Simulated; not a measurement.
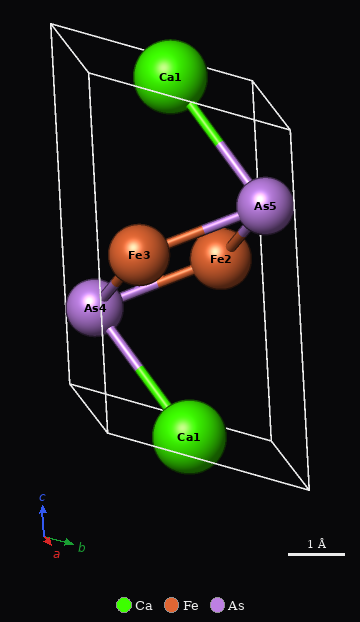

The starting structure (ball-and-stick view of the reduced cell, seen slightly off an axis; atoms are numbered from 1 in the order of the input).

## CaFe₂As₂: geometry relaxation (part 1 of 2)

- system: CaFe₂As₂ (Fmmm, 5 atoms in the cell)
- method: DFT PBE, scalar-relativistic, plane waves, PAW, spin-polarised

The structure derives from a Materials Project entry. Figures and captions count atoms from 1; the log counts them from 0 in places.

## Input
```yaml
crystal:
  lattice:
    - [0.0, 2.7476037344, 5.9011939204]
    - [2.7440008356, 0.0, 5.9011939204]
    - [2.7440008356, 2.7476037344, 0.0]
  atoms:
    - { symbol: Ca, position: [0.5, 0.5, 0.5] }
    - { symbol: Fe, position: [0.25, 0.25, 0.25], spin: 2.5 }
    - { symbol: Fe, position: [0.75, 0.75, 0.75], spin: 2.5 }
    - { symbol: As, position: [0.8762355, 0.8762355, 0.1237645] }
    - { symbol: As, position: [0.1237645, 0.1237645, 0.8762355] }
basis:
  ecutwfc: 420
  ecutrho_ratio: 4
kpoints:
  mp_grid: { grid: [6, 6, 6] }
hamiltonian:
  xc: pbe
scf:
  occupations: { method: gaussian, width: 0.05 }
output:
  forces: true
  stress: true
  eigenvalues: true
  populations: true
magnetization:
  spin_polarized: true
relax:
  f_tol: 0.03
  max_steps: 60
  cell: { stress_tol: 0.3 }
```

Command:
```bash
dft run input.yaml --threads 2 --pin off --max-ram 5120MiB --backend cpu --events-out ev --progress --plain --runs-dir out
```

## The program's output
```
Engine: dft, x86_64-unknown-linux-gnu
Pseudopotentials: kind: paw
Pseudopotential: Ca, paw, valence charge 10, recommended cutoff 420 eV (normal), Ca.paw
Pseudopotential: Fe, paw, valence charge 16, recommended cutoff 420 eV (normal), Fe.paw
Pseudopotential: As, paw, valence charge 15, recommended cutoff 420 eV (normal), As.paw
Functional definition: PBE
  parameter kappa = 0.804
  parameter beta = 0.06672455060314922
  exchange = pbe_x(kappa = kappa, mu = beta*pi^2/3)
  correlation = pbe_c(beta = beta)
Crystal: 5 atoms, lattice volume = 88.983 Å³
Basis set: ecut = 420 eV, 1759 PW (Γ), exchange–correlation on 90×90×54 points (8 copies of the dense FFT grid, shifted against one another)
Bands: 47, of which v1, the nominal top of the filled ones, is band 36 counted from 1 (35 counted from 0)
Symmetry: 8 space group operations
Space group: Fmmm (ITA 69), of the structure as read, at distance tolerance 4.5e-5 Å
Magnetic group: BNS 69.521 (UNI 619), of the structure as read, at distance tolerance 4.5e-5 Å
k-points: 46 of 216
Non-local potential: Ca, projectors of the file, l = 0: 3, l = 1: 2, l = 2: 2
Non-local potential: Fe, projectors of the file, l = 0: 3, l = 1: 2, l = 2: 3, l = 3: 1
Non-local potential: As, projectors of the file, l = 0: 2, l = 1: 2, l = 2: 3, l = 3: 1
PAW form: soft (Blöchl's): semilocal exchange-correlation on the pseudo side does not see the compensation charge
PAW one-centre angular grid: Ca, 110 points (default); XC on 64 Gauss nodes
PAW one-centre angular grid: Fe, 590 points (default); XC on 64 Gauss nodes
PAW one-centre angular grid: As, 590 points (default); XC on 64 Gauss nodes
Initial density: superposition of atomic densities (chi_scale 0.1, normalization cell, long waves kept (reshape's long-wave potential 0.02 eV rms))
Starting moments: Σ|m| = 5 μB on 2 of 5 sites
Initial wavefunctions: pseudopotential atomic-orbital guess
Functional: x = pbe(κ = 0.804, μ = 0.2195149727645171), c = pbe(β = 0.06672455060314922)
SCF iter   1: F=—  HF=-20491.650742 eV  |F-HF|=—  |Δ(HF+E_count)|=         —  Δρ=3.37e-2 (↑2.87e-2 ↓3.37e-2)  dr2=4.20e0  dr2_m=2.51e-1  M=5.048 μB ∫|m|=5.334 μB  β_m=0.30  ethr=3.10e-3  ⟨swp⟩=7.7  Hψ=18042  notcnv=0  defer=6
Mixer restart at iter 1: flushing history
preconditioner: auto → Kerker (q_TF=auto, 2.634 Å⁻¹)  [metal: Δε(μ)=0.012 eV  Ē_g=6.229 eV  σ=0.050 eV  W_gap=0.14  n_scr=32 (ndim 8)  ℏωp=20.8 eV  f_vac=0.000  D(μ)=5.26/eV (n_scr^D=54)]
spin=Collinear: Kerker preconditioning applied to the charge; magnetization (m = ρ↑ − ρ↓) channel mixes plain (no charge-response kernel on spin).
SCF iter   2: F=—  HF=-20491.563725 eV  |F-HF|=—  |Δ(HF+E_count)|=   8.70e-2  Δρ=2.22e-2 (↑2.22e-2 ↓2.12e-2)  dr2=1.79e0  dr2_m=1.30e-1  M=5.020 μB ∫|m|=5.317 μB  β_m=0.56  ethr=3.10e-3  ⟨swp⟩=2.2  Hψ=5670  notcnv=0  defer=388
SCF iter   3: F=—  HF=-20492.399885 eV  |F-HF|=—  |Δ(HF+E_count)|=   8.36e-1  Δρ=8.76e-3 (↑7.73e-3 ↓8.76e-3)  dr2=2.78e-1  dr2_m=6.58e-3  M=4.919 μB ∫|m|=5.277 μB  β_m=0.60  ethr=2.48e-3  ⟨swp⟩=3.0  Hψ=7031  notcnv=0  defer=388
SCF iter   4: F=—  HF=-20492.390668 eV  |F-HF|=—  |Δ(HF+E_count)|=         —  Δρ=9.78e-3 (↑3.30e-3 ↓9.78e-3)  dr2=2.81e-1  dr2_m=1.49e-2  M=4.772 μB ∫|m|=5.155 μB  β_m=0.60  ethr=3.86e-4  ⟨swp⟩=2.6  Hψ=6536  notcnv=0  defer=400
Mixer restart at iter 4: flushing history
SCF iter   5: F=—  HF=-20492.385695 eV  |F-HF|=—  |Δ(HF+E_count)|=   4.97e-3  Δρ=6.33e-3 (↑6.33e-3 ↓3.41e-3)  dr2=5.82e-2  dr2_m=5.39e-3  M=4.778 μB ∫|m|=5.167 μB  β_m=0.61  ethr=3.86e-4  ⟨swp⟩=2.7  Hψ=5959  notcnv=0  defer=400
SCF iter   6: F=—  HF=-20492.373963 eV  |F-HF|=—  |Δ(HF+E_count)|=   1.17e-2  Δρ=2.60e-3 (↑2.04e-3 ↓2.60e-3)  dr2=4.66e-2  dr2_m=2.59e-4  M=4.792 μB ∫|m|=5.182 μB  β_m=0.59  ethr=8.09e-5  ⟨swp⟩=2.6  Hψ=9008  notcnv=0  defer=399
SCF iter   7: F=—  HF=-20492.366351 eV  |F-HF|=—  |Δ(HF+E_count)|=   7.61e-3  Δρ=1.94e-3 (↑6.25e-4 ↓1.94e-3)  dr2=4.19e-3  dr2_m=6.89e-4  M=4.815 μB ∫|m|=5.210 μB  β_m=0.80  ethr=6.48e-5  ⟨swp⟩=2.0  Hψ=5863  notcnv=0  defer=399
SCF iter   8: F=—  HF=-20492.368548 eV  |F-HF|=—  |Δ(HF+E_count)|=   2.20e-3  Δρ=6.21e-4 (↑6.21e-4 ↓2.37e-4)  dr2=6.50e-4  dr2_m=5.39e-5  M=4.843 μB ∫|m|=5.240 μB  β_m=0.90  ethr=5.83e-6  ⟨swp⟩=2.0  Hψ=6889  notcnv=0  defer=399
SCF iter   9: F=—  HF=-20492.368620 eV  |F-HF|=—  |Δ(HF+E_count)|=   7.15e-5  Δρ=3.80e-4 (↑3.56e-4 ↓3.80e-4)  dr2=5.01e-4  dr2_m=1.29e-6  M=4.844 μB ∫|m|=5.243 μB  β_m=0.95  ethr=9.03e-7  ⟨swp⟩=1.0  Hψ=4324  notcnv=0  defer=399
SCF iter  10: F=—  HF=-20492.368584 eV  |F-HF|=—  |Δ(HF+E_count)|=   3.52e-5  Δρ=4.85e-5 (↑4.85e-5 ↓2.93e-5)  dr2=4.17e-6  dr2_m=6.25e-7  M=4.846 μB ∫|m|=5.245 μB  β_m=0.88  ethr=6.95e-7  ⟨swp⟩=2.0  Hψ=5035  notcnv=0  defer=399
SCF iter  11: F=—  HF=-20492.368584 eV  |F-HF|=—  |Δ(HF+E_count)|=   1.85e-7  Δρ=1.64e-5 (↑1.12e-5 ↓1.64e-5)  dr2=6.32e-7  dr2_m=1.58e-8  M=4.847 μB ∫|m|=5.246 μB  β_m=0.77  ethr=5.79e-9  ⟨swp⟩=2.0  Hψ=6859  notcnv=0  defer=399
SCF iter  12: F=—  HF=-20492.368584 eV  |F-HF|=—  |Δ(HF+E_count)|=   4.35e-7  Δρ=1.06e-5 (↑5.53e-6 ↓1.06e-5)  dr2=2.05e-7  dr2_m=3.28e-8  M=4.847 μB ∫|m|=5.246 μB  β_m=0.88  ethr=8.78e-10  ⟨swp⟩=2.0  Hψ=6813  notcnv=0  defer=399
SCF iter  13: F=—  HF=-20492.368584 eV  |F-HF|=—  |Δ(HF+E_count)|=   6.95e-8  Δρ=3.42e-6 (↑2.69e-6 ↓3.42e-6)  dr2=3.66e-8  dr2_m=1.87e-10  M=4.847 μB ∫|m|=5.246 μB  β_m=0.94  ethr=2.85e-10  ⟨swp⟩=2.0  Hψ=5404  notcnv=0  defer=399
SCF iter  14: F=-20492.368584 eV  HF=-20492.368584 eV  |F-HF|=5.36e-9  |Δ(HF+E_count)|=  6.88e-10  Δρ=1.95e-6 (↑6.09e-7 ↓1.95e-6)  dr2=6.94e-9  dr2_m=4.90e-10  M=4.847 μB ∫|m|=5.246 μB  ethr=5.08e-11  ⟨swp⟩=8.3  Hψ=17065  notcnv=0
SCF 1 converged in 14 iterations: F = -20492.368584 eV  dr2 = 6.94e-9
  greatest PAW one-centre occupation: 1.003 electrons in one spin orbital (limit 2), on the Fe atom at site 2 (counted from 0), in its partial waves of l = 1
relax step   1: F+E_penalty+E_count = -20492.36858386 eV  Δ(F+E_penalty+E_count) = +0.000e0 eV  max|allowed force component| = 3.814e-1 eV/Å  Δτ_max = 0.0000 Å  P = -1.386 GPa  Ω = 88.983 Å³  (14 SCF iters, dr2 threshold 1.00e-7 eV, accepted)
Crystal: 5 atoms, lattice volume = 88.675 Å³
Basis set: ecut = 420 eV, 1751 PW (Γ), exchange–correlation on 90×90×54 points (8 copies of the dense FFT grid, shifted against one another)
Initial density: handed on by an earlier stage of this run
Starting moments: Σ|m| = 5 μB on 2 of 5 sites; this step starts from the density that it was given
Initial wavefunctions: those handed on with the density
iter 1 solved again at ethr=2.89e-6 eV; its pass at ethr=3.10e-3 eV (dr2=2.08e-3 eV) is discarded
SCF iter   1: F=—  HF=-20492.383323 eV  |F-HF|=—  |Δ(HF+E_count)|=         —  Δρ=2.38e-3 (↑2.38e-3 ↓1.18e-3)  dr2=2.28e-3  dr2_m=2.10e-3  M=4.797 μB ∫|m|=5.191 μB  β_m=0.65  ethr=2.89e-6  ⟨swp⟩=2.3  Hψ=18284  notcnv=0
preconditioner: auto → Kerker (q_TF=auto, 2.147 Å⁻¹)  [metal: Δε(μ)=0.035 eV  Ē_g=10.237 eV  σ=0.050 eV  W_gap=0.34  n_scr=12 (ndim 8)  ℏωp=23.0 eV  f_vac=0.000  D(μ)=2.71/eV (n_scr^D=24)]
spin=Collinear: Kerker preconditioning applied to the charge; magnetization (m = ρ↑ − ρ↓) channel mixes plain (no charge-response kernel on spin).
SCF iter   2: F=—  HF=-20492.382195 eV  |F-HF|=—  |Δ(HF+E_count)|=   1.13e-3  Δρ=1.12e-3 (↑3.51e-4 ↓1.12e-3)  dr2=9.75e-4  dr2_m=2.09e-4  M=4.798 μB ∫|m|=5.188 μB  β_m=0.49  ethr=2.89e-6  ⟨swp⟩=2.0  Hψ=8328  notcnv=0
SCF iter   3: F=—  HF=-20492.382964 eV  |F-HF|=—  |Δ(HF+E_count)|=   7.69e-4  Δρ=6.95e-4 (↑6.95e-4 ↓6.93e-4)  dr2=1.53e-4  dr2_m=3.59e-4  M=4.788 μB ∫|m|=5.178 μB  β_m=0.71  ethr=1.35e-6  ⟨swp⟩=2.0  Hψ=7923  notcnv=0
SCF iter   4: F=—  HF=-20492.383474 eV  |F-HF|=—  |Δ(HF+E_count)|=   5.11e-4  Δρ=4.58e-4 (↑1.60e-4 ↓4.58e-4)  dr2=2.57e-4  dr2_m=7.11e-5  M=4.779 μB ∫|m|=5.168 μB  β_m=0.85  ethr=2.12e-7  ⟨swp⟩=2.0  Hψ=5439  notcnv=0
SCF iter   5: F=—  HF=-20492.383610 eV  |F-HF|=—  |Δ(HF+E_count)|=   1.36e-4  Δρ=2.16e-4 (↑2.16e-4 ↓1.02e-4)  dr2=5.67e-5  dr2_m=3.10e-6  M=4.769 μB ∫|m|=5.157 μB  β_m=0.86  ethr=2.12e-7  ⟨swp⟩=2.2  Hψ=7687  notcnv=0
SCF iter   6: F=—  HF=-20492.383606 eV  |F-HF|=—  |Δ(HF+E_count)|=   3.81e-6  Δρ=9.27e-5 (↑9.27e-5 ↓6.14e-5)  dr2=1.61e-5  dr2_m=2.34e-7  M=4.770 μB ∫|m|=5.158 μB  β_m=0.74  ethr=7.87e-8  ⟨swp⟩=2.0  Hψ=6764  notcnv=0
SCF iter   7: F=—  HF=-20492.383606 eV  |F-HF|=—  |Δ(HF+E_count)|=   1.09e-7  Δρ=1.35e-5 (↑1.35e-5 ↓8.62e-6)  dr2=4.38e-7  dr2_m=9.89e-9  M=4.771 μB ∫|m|=5.159 μB  β_m=0.87  ethr=2.24e-8  ⟨swp⟩=2.0  Hψ=7137  notcnv=0
SCF iter   8: F=—  HF=-20492.383606 eV  |F-HF|=—  |Δ(HF+E_count)|=   9.37e-8  Δρ=1.78e-5 (↑5.06e-6 ↓1.78e-5)  dr2=6.04e-7  dr2_m=3.99e-8  M=4.771 μB ∫|m|=5.160 μB  β_m=0.94  ethr=6.08e-10  ⟨swp⟩=2.0  Hψ=7651  notcnv=0
SCF iter   9: F=-20492.383606 eV  HF=-20492.383606 eV  |F-HF|=2.55e-8  |Δ(HF+E_count)|=   5.22e-8  Δρ=3.77e-6 (↑1.65e-6 ↓3.77e-6)  dr2=2.84e-8  dr2_m=1.06e-9  M=4.771 μB ∫|m|=5.160 μB  ethr=6.08e-10  ⟨swp⟩=2.1  Hψ=12456  notcnv=0
SCF 2 converged in 9 iterations: F = -20492.383606 eV  dr2 = 2.84e-8
[... from here on the iterations of each SCF are left out, up to the last one ...]
relax step   2: F+E_penalty+E_count = -20492.38360631 eV  Δ(F+E_penalty+E_count) = -1.502e-2 eV  max|allowed force component| = 1.493e-1 eV/Å  Δτ_max = 0.0214 Å  P = -0.801 GPa  Ω = 88.675 Å³  energy of the carried Pulay correction = +6.870e-5 eV  (9 SCF iters, dr2 threshold 5.00e-7 eV, accepted)
Crystal: 5 atoms, lattice volume = 87.760 Å³
preconditioner: auto → Kerker (q_TF=auto, 2.150 Å⁻¹)  [metal: Δε(μ)=0.013 eV  Ē_g=10.278 eV  σ=0.050 eV  W_gap=0.15  n_scr=10 (ndim 8)  ℏωp=23.1 eV  f_vac=0.000  D(μ)=3.79/eV (n_scr^D=32)]
spin=Collinear: Kerker preconditioning applied to the charge; magnetization (m = ρ↑ − ρ↓) channel mixes plain (no charge-response kernel on spin).
the search or the solves at the SCF's close seem to have found levels that the self-consistency loop had missed (the run counts 2). By its estimate they hold under 1e-12 electrons; where the run keeps them, the occupations were computed again with them
SCF 3 converged in 9 iterations: F = -20492.389381 eV  dr2 = 3.01e-9
relax step   3: F+E_penalty+E_count = -20492.38938061 eV  Δ(F+E_penalty+E_count) = -5.774e-3 eV  max|allowed force component| = 1.299e-2 eV/Å  Δτ_max = 0.0098 Å  P = +0.041 GPa  Ω = 87.760 Å³  energy of the carried Pulay correction = +2.737e-4 eV  (9 SCF iters, dr2 threshold 5.00e-7 eV, accepted)
Crystal: 5 atoms, lattice volume = 87.515 Å³
Basis set: ecut = 420 eV, 1703 PW (Γ), exchange–correlation on 90×90×54 points (8 copies of the dense FFT grid, shifted against one another)
preconditioner: auto → Kerker (q_TF=auto, 2.151 Å⁻¹)  [metal: Δε(μ)=0.012 eV  Ē_g=10.284 eV  σ=0.050 eV  W_gap=0.14  n_scr=10 (ndim 8)  ℏωp=23.1 eV  f_vac=0.000  D(μ)=4.05/eV (n_scr^D=32)]
spin=Collinear: Kerker preconditioning applied to the charge; magnetization (m = ρ↑ − ρ↓) channel mixes plain (no charge-response kernel on spin).
the search or the solves at the SCF's close seem to have found levels that the self-consistency loop had missed (the run counts 2). By its estimate they hold under 1e-12 electrons; where the run keeps them, the occupations were computed again with them
SCF 4 converged in 8 iterations: F = -20492.391778 eV  dr2 = 3.03e-7
relax step   4: F+E_penalty+E_count = -20492.39177768 eV  Δ(F+E_penalty+E_count) = -2.397e-3 eV  max|allowed force component| = 1.445e-2 eV/Å  Δτ_max = 0.0036 Å  P = +0.114 GPa  Ω = 87.515 Å³  energy of the carried Pulay correction = +3.291e-4 eV  (8 SCF iters, dr2 threshold 3.09e-7 eV, accepted)
Crystal: 5 atoms, lattice volume = 87.007 Å³
Basis set: ecut = 420 eV, 1695 PW (Γ), exchange–correlation on 90×90×54 points (8 copies of the dense FFT grid, shifted against one another)
preconditioner: auto → Kerker (q_TF=auto, 2.644 Å⁻¹)  [metal: Δε(μ)=0.016 eV  Ē_g=10.296 eV  σ=0.050 eV  W_gap=0.18  n_scr=32 (ndim 8)  ℏωp=23.2 eV  f_vac=0.000  D(μ)=3.82/eV (n_scr^D=32)]
spin=Collinear: Kerker preconditioning applied to the charge; magnetization (m = ρ↑ − ρ↓) channel mixes plain (no charge-response kernel on spin).
SCF 5 converged in 13 iterations: F = -20492.393104 eV  dr2 = 5.25e-11
relax step   5: F+E_penalty+E_count = -20492.39310431 eV  Δ(F+E_penalty+E_count) = -1.327e-3 eV  max|allowed force component| = 3.366e-2 eV/Å  Δτ_max = 0.0024 Å  P = +0.190 GPa  Ω = 87.007 Å³  energy of the carried Pulay correction = +4.443e-4 eV  (13 SCF iters, accepted)
Crystal: 5 atoms, lattice volume = 87.291 Å³
preconditioner: auto → Kerker (q_TF=auto, 2.151 Å⁻¹)  [metal: Δε(μ)=0.012 eV  Ē_g=10.283 eV  σ=0.050 eV  W_gap=0.13  n_scr=10 (ndim 8)  ℏωp=23.2 eV  f_vac=0.000  D(μ)=4.18/eV (n_scr^D=32)]
spin=Collinear: Kerker preconditioning applied to the charge; magnetization (m = ρ↑ − ρ↓) channel mixes plain (no charge-response kernel on spin).
SCF 6 converged in 9 iterations: F = -20492.393516 eV  dr2 = 3.69e-10
relax step   6: F+E_penalty+E_count = -20492.39351587 eV  Δ(F+E_penalty+E_count) = -4.116e-4 eV  max|allowed force component| = 5.740e-3 eV/Å  Δτ_max = 0.0021 Å  P = +0.019 GPa  Ω = 87.291 Å³  energy of the carried Pulay correction = +3.799e-4 eV  (9 SCF iters, dr2 threshold 7.08e-8 eV, accepted)
Initial wavefunctions: pseudopotential atomic-orbital guess (no wavefunctions were taken with the density)
iter 1 solved again at ethr=2.43e-6 eV; its pass at ethr=3.10e-3 eV (dr2=1.75e-3 eV) is discarded
SCF iter   1: F=—  HF=-20492.392162 eV  |F-HF|=—  |Δ(HF+E_count)|=         —  Δρ=2.56e-4 (↑2.56e-4 ↓1.96e-4)  dr2=5.23e-6  dr2_m=1.10e-6  M=4.569 μB ∫|m|=4.955 μB  β_m=0.65  ethr=2.43e-6  ⟨swp⟩=2.1  Hψ=25916  notcnv=0
eigensolver tolerance schedule: the retry pair's looser diagonalisation over-reported the residual by 333.24 of it (diagonalisation noise at 0.35 of the residual, at the tolerance the schedule requests for it); recorded, not acted on — ethr = c·dr2/N_el stays at c = 1.0e-1
preconditioner: auto → Kerker (q_TF=auto, 2.151 Å⁻¹)  [metal: Δε(μ)=0.018 eV  Ē_g=10.286 eV  σ=0.050 eV  W_gap=0.20  n_scr=10 (ndim 8)  ℏωp=23.2 eV  f_vac=0.000  D(μ)=4.06/eV (n_scr^D=32)]
spin=Collinear: Kerker preconditioning applied to the charge; magnetization (m = ρ↑ − ρ↓) channel mixes plain (no charge-response kernel on spin).
SCF iter   2: F=—  HF=-20492.393041 eV  |F-HF|=—  |Δ(HF+E_count)|=   8.79e-4  Δρ=9.11e-5 (↑9.11e-5 ↓7.02e-5)  dr2=7.36e-7  dr2_m=1.36e-7  M=4.569 μB ∫|m|=4.955 μB  β_m=0.64  ethr=7.27e-9  ⟨swp⟩=2.0  Hψ=6695  notcnv=0
SCF iter   3: F=—  HF=-20492.393168 eV  |F-HF|=—  |Δ(HF+E_count)|=   1.27e-4  Δρ=7.97e-6 (↑5.34e-6 ↓7.97e-6)  dr2=5.14e-8  dr2_m=5.58e-9  M=4.569 μB ∫|m|=4.955 μB  β_m=0.63  ethr=1.02e-9  ⟨swp⟩=2.3  Hψ=6350  notcnv=0
SCF iter   4: F=—  HF=-20492.393170 eV  |F-HF|=—  |Δ(HF+E_count)|=   2.01e-6  Δρ=7.16e-6 (↑4.64e-6 ↓7.16e-6)  dr2=3.72e-8  dr2_m=1.54e-8  M=4.569 μB ∫|m|=4.955 μB  β_m=0.82  ethr=7.13e-11  ⟨swp⟩=2.0  Hψ=7409  notcnv=0
SCF iter   5: F=—  HF=-20492.393170 eV  |F-HF|=—  |Δ(HF+E_count)|=   2.89e-7  Δρ=6.08e-6 (↑2.62e-6 ↓6.08e-6)  dr2=4.62e-8  dr2_m=1.04e-8  M=4.569 μB ∫|m|=4.955 μB  β_m=0.91  ethr=5.17e-11  ⟨swp⟩=2.0  Hψ=5516  notcnv=0
SCF iter   6: F=—  HF=-20492.393171 eV  |F-HF|=—  |Δ(HF+E_count)|=   1.31e-7  Δρ=6.86e-6 (↑6.86e-6 ↓2.86e-6)  dr2=4.69e-8  dr2_m=3.55e-9  M=4.568 μB ∫|m|=4.955 μB  β_m=0.72  ethr=5.17e-11  ⟨swp⟩=2.6  Hψ=7829  notcnv=0
SCF iter   7: F=—  HF=-20492.393171 eV  |F-HF|=—  |Δ(HF+E_count)|=   1.60e-8  Δρ=1.02e-6 (↑9.08e-7 ↓1.02e-6)  dr2=2.68e-9  dr2_m=3.29e-11  M=4.569 μB ∫|m|=4.955 μB  β_m=0.70  ethr=5.17e-11  ⟨swp⟩=2.0  Hψ=7663  notcnv=0
SCF iter   8: F=—  HF=-20492.393171 eV  |F-HF|=—  |Δ(HF+E_count)|=   7.01e-9  Δρ=3.86e-7 (↑2.89e-7 ↓3.86e-7)  dr2=4.74e-10  dr2_m=5.73e-12  M=4.569 μB ∫|m|=4.955 μB  β_m=0.85  ethr=3.73e-12  ⟨swp⟩=2.0  Hψ=5211  notcnv=0
SCF iter   9: F=-20492.393171 eV  HF=-20492.393171 eV  |F-HF|=3.60e-10  |Δ(HF+E_count)|=  4.77e-10  Δρ=3.64e-7 (↑2.20e-7 ↓3.64e-7)  dr2=3.88e-10  dr2_m=4.74e-12  M=4.569 μB ∫|m|=4.955 μB  ethr=1.00e-12  ⟨swp⟩=2.0  Hψ=12765  notcnv=0
SCF 7 converged in 9 iterations: F = -20492.393171 eV  dr2 = 3.88e-10
relax step   7: F+E_penalty+E_count = -20492.39317059 eV  Δ(F+E_penalty+E_count) = +3.453e-4 eV  max|allowed force component| = 5.618e-3 eV/Å  Δτ_max = 0.0000 Å  P = +0.022 GPa  Ω = 87.291 Å³  stress off target by 2.99e-2 GPa  SCF on the basis re-selected at this cell (its energy is not comparable with the rows above)  (9 SCF iters)
```

Run time: a run of the PBE cell relaxation behind this (5 atoms in its input) took 55 s on 2 threads of AMD EPYC 9R14 (Zen 4), with a peak memory of 0.69 GiB. The host was shared with other jobs. The program was a development build.
